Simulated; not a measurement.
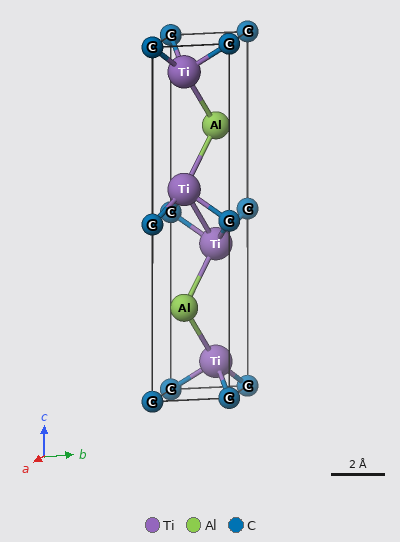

Figure 1. The structure (ball-and-stick view of the cell of the calculation, seen slightly off an axis).

# Single-point calculation of Ti2AlC

Ti2AlC (8 atoms in the cell), computed with DFT r2SCAN, scalar-relativistic, plane waves, PAW, no spin polarisation.

The structure derives from a Materials Project entry. Figures and captions count atoms from 1; the log counts them from 0 in places.

Input file
```yaml
crystal:
  lattice:
    - [3.0574483753, 0.0, 0.0]
    - [-1.5287241876, 2.6478279638, 0.0]
    - [0.0, 0.0, 13.68598019]
  atoms:
    - { symbol: Ti, position: [0.33333333, 0.66666667, 0.08401311] }
    - { symbol: Ti, position: [0.66666667, 0.33333333, 0.58401311] }
    - { symbol: Ti, position: [0.66666667, 0.33333333, 0.91598689] }
    - { symbol: Ti, position: [0.33333333, 0.66666667, 0.41598689] }
    - { symbol: Al, position: [0.33333333, 0.66666667, 0.75] }
    - { symbol: Al, position: [0.66666667, 0.33333333, 0.25] }
    - { symbol: C, position: [0.0, 0.0, 0.0] }
    - { symbol: C, position: [0.0, 0.0, 0.5] }
basis:
  ecutwfc: 500
kpoints:
  mp_grid: { grid: [6, 6, 2] }
hamiltonian:
  xc: r2scan
scf:
  occupations: { method: gaussian, width: 0.1 }
output:
  forces: true
  stress: true
  eigenvalues: true
```

Run as:
```bash
dft run input.yaml --threads 4 --pin off --max-ram 10240MiB --backend cpu --events-out ev --progress --plain --runs-dir out
```

Output
```
Engine: dft, x86_64-unknown-linux-gnu
Pseudopotentials: kind: paw
Pseudopotential: Ti, paw, valence charge 12, recommended cutoff 500 eV (meta_gga), Ti.paw
Pseudopotential: Al, paw, valence charge 3, recommended cutoff 500 eV (meta_gga), Al.paw
Pseudopotential: C, paw, valence charge 4, recommended cutoff 500 eV (meta_gga), C.paw
Functional definition: r2SCAN
  parameter k0 = 0.174
  parameter k1 = 0.065
  parameter a1 = 4.9479
  exchange = r2scan_x(k0 = k0, k1 = k1, a1 = a1)
  correlation = r2scan_c
Crystal: 8 atoms, lattice volume = 110.796 Å³
Basis set: ecut = 500 eV, 2821 PW (Γ), exchange–correlation on 96×96×400 points (64 copies of the dense FFT grid, shifted against one another)
Bands: 39, of which v1, the nominal top of the filled ones, is band 31 counted from 1 (30 counted from 0)
Symmetry: 24 space group operations
Space group: P63/mmc (ITA 194), of the structure as read, at distance tolerance 4.8e-5 Å
k-points: 14 of 72
Non-local potential: Ti, projectors of the file, l = 0: 3, l = 1: 2, l = 2: 3, l = 3: 1
Non-local potential: Al, projectors of the file, l = 0: 2, l = 1: 2, l = 2: 1
Non-local potential: C, projectors of the file, l = 0: 2, l = 1: 2, l = 2: 1
PAW form: soft (Blöchl's): semilocal exchange-correlation on the pseudo side does not see the compensation charge
PAW frozen core: Ti, regenerated for the run's functional (the file was generated under x = pbe(κ = 0.804, μ = 0.2195149727645171), c = pbe(β = 0.06672455060314922))
PAW frozen core: Al, regenerated for the run's functional (the file was generated under x = pbe(κ = 0.804, μ = 0.2195149727645171), c = pbe(β = 0.06672455060314922))
PAW frozen core: C, regenerated for the run's functional (the file was generated under x = pbe(κ = 0.804, μ = 0.2195149727645171), c = pbe(β = 0.06672455060314922))
PAW one-centre angular grid: Ti, 590 points (default); XC on 160 Gauss nodes
PAW one-centre angular grid: Al, 302 points (default); XC on 160 Gauss nodes
PAW one-centre angular grid: C, 302 points (default); XC on 239 of its mesh's 2573 points in the sphere
Initial density: superposition of atomic densities (neutral atoms: chi_scale 0, normalization atom), corrected by the library's trained network
Initial wavefunctions: pseudopotential atomic-orbital guess
Functional: x = r2scan, c = r2scan; τ floored in thin density (d = 2e-4 eV/Å³)
SCF iter   1: F=—  HF=-11608.013370 eV  |F-HF|=—  |Δ(HF+E_count)|=         —  Δρ=1.70e-2  dr2=4.20e-1  dr2_τ=3.50e-1  ethr=1.77e-3  ⟨swp⟩=5.8  Hψ=2289  notcnv=0
preconditioner: auto → Kerker (q_TF=auto, 2.477 Å⁻¹)  [metal: Δε(μ)=0.060 eV  Ē_g=5.981 eV  σ=0.100 eV  W_gap=0.32  n_scr=28 (ndim 8)  ℏωp=19.3 eV  f_vac=0.000  D(μ)=2.52/eV (n_scr^D=8)]
SCF iter   2: F=—  HF=-11608.113542 eV  |F-HF|=—  |Δ(HF+E_count)|=   1.00e-1  Δρ=4.25e-3  dr2=2.90e-2  dr2_τ=6.39e-3  ethr=6.77e-4  ⟨swp⟩=3.6  Hψ=1200  notcnv=0  defer=31
preconditioner: auto → Resta (q_TF=auto, 2.477 Å⁻¹)  ε∞=12.0  [insulator: Δε(μ)=0.321 eV  Ē_g=5.822 eV  σ=0.100 eV  W_gap=0.51  n_scr=28 (ndim 8)  ℏωp=19.3 eV  f_vac=0.000  D(μ)=2.76/eV (n_scr^D=8)  ε∞_Penn≈12.0]
SCF iter   3: F=—  HF=-11608.115268 eV  |F-HF|=—  |Δ(HF+E_count)|=   1.73e-3  Δρ=2.37e-3  dr2=6.99e-3  dr2_τ=3.96e-4  ethr=4.68e-5  ⟨swp⟩=1.7  Hψ=581  notcnv=0  defer=17
automatic band count: iteration 3 solves 38 bands in place of 39: the levels show a gap, and the empty bands left out lie too high to hold charge; the band table lists the bands solved (type scf.n_extra_bands for more)
SCF iter   4: F=—  HF=-11608.117192 eV  |F-HF|=—  |Δ(HF+E_count)|=   1.92e-3  Δρ=4.22e-4  dr2=2.02e-4  dr2_τ=4.88e-6  ethr=1.13e-5  ⟨swp⟩=2.0  Hψ=676  notcnv=0  defer=17
SCF iter   5: F=—  HF=-11608.117247 eV  |F-HF|=—  |Δ(HF+E_count)|=   5.43e-5  Δρ=7.53e-5  dr2=5.93e-6  dr2_τ=3.51e-7  ethr=3.26e-7  ⟨swp⟩=2.0  Hψ=716  notcnv=0  defer=17
SCF iter   6: F=—  HF=-11608.117238 eV  |F-HF|=—  |Δ(HF+E_count)|=   8.50e-6  Δρ=2.86e-5  dr2=1.13e-6  dr2_τ=1.58e-7  ethr=9.56e-9  ⟨swp⟩=2.1  Hψ=775  notcnv=0  defer=17
SCF iter   7: F=-11608.117238 eV  HF=-11608.117238 eV  |F-HF|=1.60e-8  |Δ(HF+E_count)|=   1.44e-7  Δρ=6.10e-6  dr2=5.42e-8  dr2_τ=4.27e-9  ethr=1.61e-10  ⟨swp⟩=6.7  Hψ=2336  notcnv=0
SCF 1 converged in 7 iterations: F = -11608.117238 eV  dr2 = 5.42e-8
  greatest PAW one-centre occupation: 1.001 electrons in one spin orbital (limit 2), on the Ti atom at site 3 (counted from 0), in its partial waves of l = 1
```

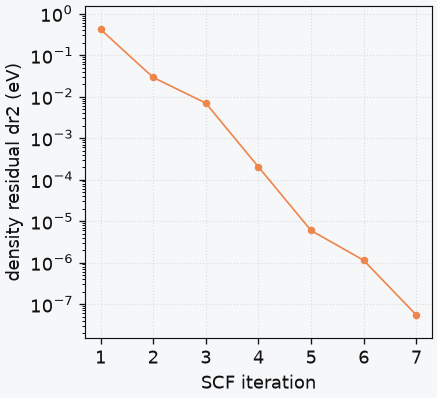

Figure 2. Convergence of the self-consistent field: density residual dr2 against the SCF iteration. The residual falls at every step.

```
SCF converged after 7 iterations
Free energy (F): -11608.117238 eV
Harris-Foulkes:  -11608.117238 eV  (|F-HF|=1.60e-8)
Internal energy: -11608.102742 eV  (E = F + TS)
E sigma→0 (E₀):  -11608.109990 eV
Entropy (-TS):   -0.014496 eV (-1.812 meV/atom)
Fermi energy:    11.741997 eV
--- Per-component energies (eV) ---
  E_band       = -692.192818
  E_kinetic    = 1318.052317
  E_local      = -5497.938305  (includes V_loc(G=0)·N_el)
  E_nonlocal   = 95.558196
  E_hartree    = 2406.431764
  E_xc         = -544.363223
  E_vxc        = -730.190337  (∫ρ·V_xc dr)
  E_paw        = -5372.178366  (= ΣΔE_a)
  E_vpaw       = -736.272583  (= ΣTr[D̂ρ^β])
  E_aug_tail   = 0.000372  (compensation charges beyond the density's cutoff)
  E_vtau       = 45.731857  (kinetic-family band-sum trace: ∫τ·v_τ [+ j·A + Jᵃ·Aᵃ] dr)
  E_ewald      = -4012.481905
  E_core_change = -1.183592  (= ΣΔE_core)
  E_smearing   = -0.014496  (= −TS)
  E_closure    = 0.000000  (closes the sum)
  Σ components = -11608.117238   (vs F -11608.117238, Δ=0.00e0)
--- Forces (eV/Å), atoms counted from 1 ---
  atom   1  Ti    -0.00000000     0.00000000    -0.12103553
  atom   2  Ti     0.00000000    -0.00000000    -0.12103553
  atom   3  Ti     0.00000000    -0.00000000     0.12103553
  atom   4  Ti    -0.00000000     0.00000000     0.12103553
  atom   5  Al    -0.00000000     0.00000000     0.00000000
  atom   6  Al     0.00000000    -0.00000000     0.00000000
  atom   7  C     -0.00000000     0.00000000     0.00000000
  atom   8  C     -0.00000000     0.00000000     0.00000000
  max |Σ_I F_I| component: 1.73e-17 eV/Å
--- Stress (GPa, compression-positive) ---
       -0.589084       0.000000       0.000000
       -0.000000      -0.589084       0.000000
        0.000000       0.000000       0.204771
  P = ⅓ Tr σ = -0.3245 GPa (-3.245 kbar)
--- Band table (eV; the first three rows and the last of 14) ---
  k-point 0: bands = ["-47.4188", "-47.4187", "-47.3469", "-47.3468", "-22.8798", "-22.8772", "-22.4862", "-22.4833", "-22.4083", "-22.4083", "-22.4082", "-22.4082", "-22.3609", "-22.3609", "-22.3609", "-22.3609", "-0.5114", "-0.4370", "3.1633", "3.6589", "5.8604", "6.9174", "9.0133", "9.0901", "9.0901", "9.0936", "9.0936", "10.1145", "12.0073", "12.3867", "12.6232", "12.6232", "12.6431", "12.6431", "13.4412", "13.4412", "13.4901", "13.4901"]
  k-point 1: bands = ["-47.4188", "-47.4188", "-47.3469", "-47.3469", "-22.8785", "-22.8785", "-22.4848", "-22.4848", "-22.4083", "-22.4083", "-22.4083", "-22.4083", "-22.3609", "-22.3609", "-22.3609", "-22.3609", "-0.4751", "-0.4751", "3.3850", "3.3850", "6.3599", "6.3599", "9.0918", "9.0918", "9.0918", "9.0918", "9.5885", "9.5885", "12.2283", "12.2283", "12.6330", "12.6330", "12.6330", "12.6330", "13.4650", "13.4650", "13.4650", "13.4650"]
  k-point 2: bands = ["-47.4022", "-47.4021", "-47.3387", "-47.3387", "-22.8533", "-22.8511", "-22.5483", "-22.5469", "-22.4552", "-22.4541", "-22.4416", "-22.4416", "-22.4358", "-22.4353", "-22.3704", "-22.3703", "-0.1392", "-0.0895", "3.7682", "4.1166", "6.4894", "7.4109", "7.9652", "8.4472", "9.1375", "9.1411", "9.7378", "10.1978", "11.7791", "11.8585", "12.0183", "12.6013", "12.6576", "12.9312", "12.9805", "13.2749", "13.4461", "13.5017"]
  k-point 13: bands = ["-47.3268", "-47.3268", "-47.3267", "-47.3267", "-22.7433", "-22.7433", "-22.7395", "-22.7395", "-22.7390", "-22.7390", "-22.5780", "-22.5780", "-22.4951", "-22.4951", "-22.4944", "-22.4944", "1.1299", "1.1299", "7.4883", "7.4883", "7.5408", "7.5408", "8.5964", "8.5964", "9.2490", "9.2490", "9.8638", "9.8638", "10.2447", "10.2447", "10.7456", "10.7456", "11.9581", "11.9581", "13.5223", "13.5223", "14.1841", "14.1841"]
```

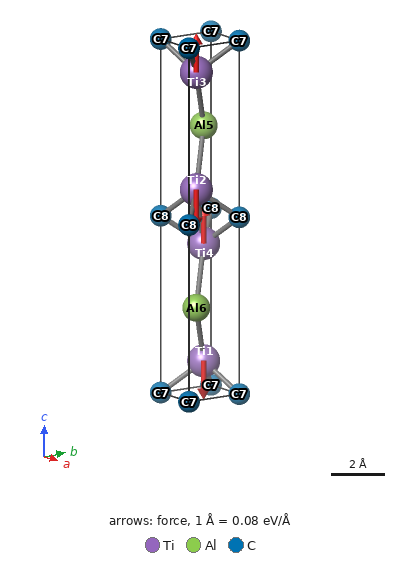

Figure 3. Forces on the atoms as red arrows (ball-and-stick view of the cell of the calculation, seen slightly off an axis; atoms are numbered from 1 in the order of the input). The largest act on all 4 Ti atoms (0.12 eV/Å). The geometry is not a stationary point of this energy.

Summary

- outcome: converged
- space group (tolerance 0.01 Å): P6₃/mmc (194)
- electrons treated: 62
- free energy: −11608.1172 eV
- Fermi energy: 11.742 eV
- gap on the k-point mesh: none (metallic)
- pressure: −0.32 GPa
- largest force (length of the vector): 0.121 eV/Å
- hardware: 4 threads of Intel Xeon @ 2.50GHz (Skylake/Cascade Lake), 12 GiB of memory available, shared host
- wall time: 4 s (CPU time 14 s)
- peak memory: 0.77 GiB
